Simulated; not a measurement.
# BN: states at the band edges and the Seebeck coefficient

BN in the hexagonal space group P6₃mc, a = 2.555 Å and c = 4.225 Å. Bands from the unnamed code (PBE, 24 × 24 × 12 k-points) were interpolated to a fine mesh. The curves assume rigid bands and one relaxation time τ for all carriers.

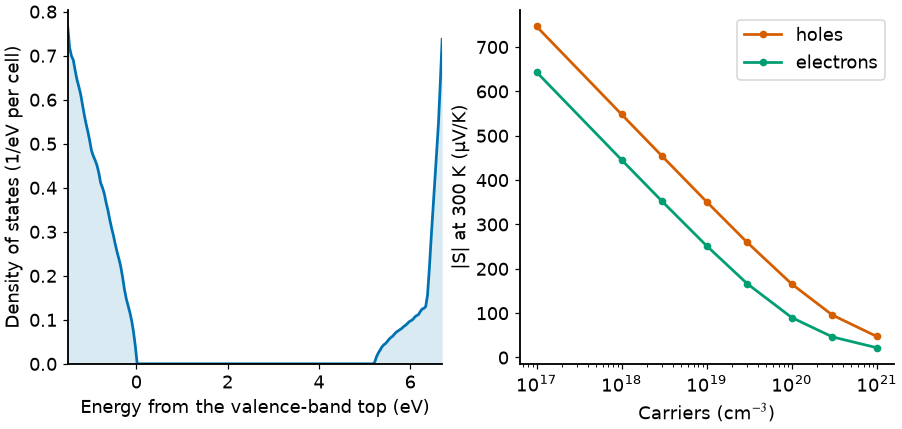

The computed gap is 5.23 eV; gaps from PBE are as a rule too small. Within 0.3 eV of the edges of the gap the cell has 0.035 states below and 0.011 above, both spins counted. Where an edge holds more states, the same number of carriers leaves the Fermi level further out of the band, so |S| is larger for holes: 166 against 90 µV/K for electrons at 10²⁰ cm⁻³. BN usually takes another structure.

Measured cost of this study's runs, whether or not they are used above (unnamed code, PBE, BN, 4 atoms, cutoff 420 eV), all on 2 threads of Arm Neoverse V2, shared host:

| run | k-mesh | dense mesh | runs | wall time |
| --- | --- | --- | --- | --- |
| SCF | 9×9×4 | – | 1 | 5 s |
| cell relaxation | 12×12×6 | – | 2 | 3.5 to 4.8 s each |
| SCF | 12×12×6 | – | 1 | 1.2 s |
| SCF, dense-mesh levels and bands, from a saved state | 12×12×6 | 24×24×12 | 1 | 6.4 s |
| SCF and states at listed k-points, from a saved state | 12×12×6 | – | 1 | 2.8 s |
